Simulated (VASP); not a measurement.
# NiS: crystal structure

Millerite (NiS) (space group R3m, No. 160); a = 9.337 Å and c = 3.074 Å. The picture shows the structure after relaxing cell and atoms with LDA in VASP.

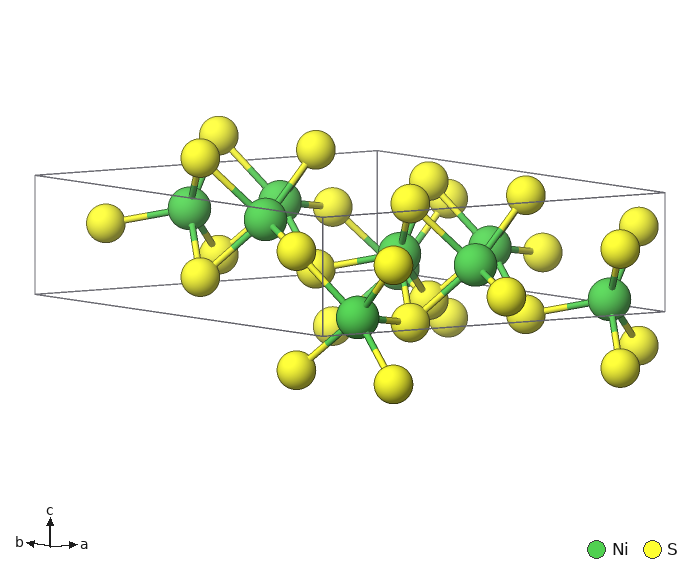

The frame is the conventional cell. Atoms beyond the cell are drawn where they complete the neighbours of those inside.

Each Ni has five S neighbours, 2.19–2.31 Å away, at the corners of a square pyramid. The NiS₅ square pyramids share edges and corners with one another. Each S is bound to five Ni. Taken together, the bonds run through the whole crystal in three dimensions.

The conventional cell holds 9 formula units in 232.0 Å³, which makes a density of 5.84 g/cm³. The relaxed cell's volume is 8.1 % smaller than the measured one.

Run time: 13 min on 2 MPI ranks of AMD EPYC 9R45 (Zen 5), shared host (VASP, cell relaxation, LDA, spin-polarised, NiS, 6 atoms, k-mesh 9×9×9, cutoff 520 eV).
